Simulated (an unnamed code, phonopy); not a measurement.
# CaO (Lime): B_T against temperature, fitted and tested on a withheld row

System: CaO (Lime), 1 Ca and 1 O in the cell, space group Fm-3m. Cell as run: a = 3.329, b = 3.329, c = 3.329 Å, angles 60.0, 60.0, 60.0°, 2 atoms. From the study “How CaO (Lime, Fm-3m) expands on warming”.

Method: DFT LDA, scalar-relativistic, plane waves, PAW (unnamed code).

Phonopy-qha, vinet fit of F(V) at each temperature.

Results; the value marked ? is withheld:

```tsv
temperature (K)	B_T (GPa)
100	124.90
150	123.97
200	122.81
250	121.53
300	120.18
350	118.79
400	117.36
450	115.90
500	114.40
550	112.88
600	111.32
650	109.74
700	108.12
750	106.48
800	104.81
850	103.11
900	101.38
950	?
1000	97.82
1050	96.00
1100	94.14
1150	92.25
```

**Question.** Fit the rows given and predict the B_T at temperature = 950 K.

**Law.** Once most modes are excited, both the growth of the volume and the vibrations' own part of the curvature go almost in proportion to T, so B_T is close to a straight line. Only rows from 300 K up are used. In symbols, B_T = c0 + c1 τ, τ = T/100 K, with B_T in GPa.

**Fit.** Least squares on 17 rows: the means are 7.11765 for τ and 107.334 for the value; the sums about the means are Sxx = 115.765 and Sxy = -380.673. So c1 = Sxy/Sxx = -3.2883 and c0 = 107.334 − c1 × 7.11765 = 130.739.

```tsv
temperature (K)	τ	computed	fit	computed − fit
300	3	120.18	120.874	-0.694
350	3.5	118.79	119.230	-0.440
400	4	117.36	117.586	-0.226
450	4.5	115.90	115.942	-0.042
500	5	114.40	114.297	0.103
550	5.5	112.88	112.653	0.227
600	6	111.32	111.009	0.311
650	6.5	109.74	109.365	0.375
700	7	108.12	107.721	0.399
750	7.5	106.48	106.077	0.403
800	8	104.81	104.433	0.377
850	8.5	103.11	102.788	0.322
900	9	101.38	101.144	0.236
1000	10	97.82	97.856	-0.036
1050	10.5	96.00	96.212	-0.212
1100	11	94.14	94.568	-0.428
1150	11.5	92.25	92.924	-0.674
```

The modulus falls by 3.29 GPa for each 100 K, 2.7 % of its value at 300 K.

**Prediction.** At temperature = 950 K, τ = 9.5, so the law predicts 99.500 GPa. The computed value is 99.62 GPa, 0.120 above the prediction (0.1 % of it). The row lies between fitted rows, so this is an interpolation. The miss is smaller than the rms residual of the fit, 0.370.

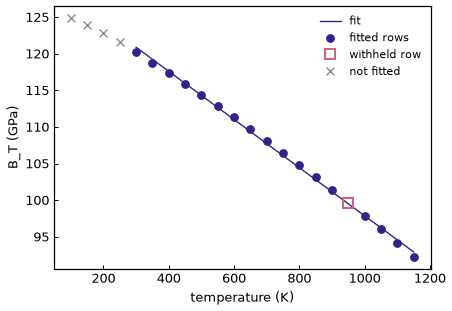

The rows, the fitted law and the withheld row.

Wall times in the study that this comes from, which may hold more runs than are used here (unnamed code, LDA, CaO, 2 atoms), all on 8 threads of AMD EPYC 7R43 (Zen 3), shared host:

| run | k-mesh | cutoff | q-mesh | runs | wall time |
| --- | --- | --- | --- | --- | --- |
| SCF | 6×6×6 | 420 eV | – | 1 | 0.23 s |
| cell relaxation | 8×8×8 | 420 eV | – | 2 | 0.42 to 1.2 s each |
| cell relaxation | 8×8×8 | 550 eV | – | 1 | 0.48 s |
| DFPT phonons and thermal expansion | 8×8×8 | 550 eV | 4×4×4 | 1 | 2 min |

[Logs are printed without paths, hosts, clocks, repeated set-up lines and the standing remarks that a program may print on its own settings, such as how far it seeks lower states.]

[Hosts, paths, dates, database ids (printed as entryN), source tags and the programs' standing remarks are cut or masked in the printed files.]

[A step with changed settings may run another functional than the one named; its input shows which.]

[Pressures of single members of a volume series are the stress at the run's cutoff; with an incomplete basis they can lie off −dE/dV of the same runs, and they are not shown converged.]
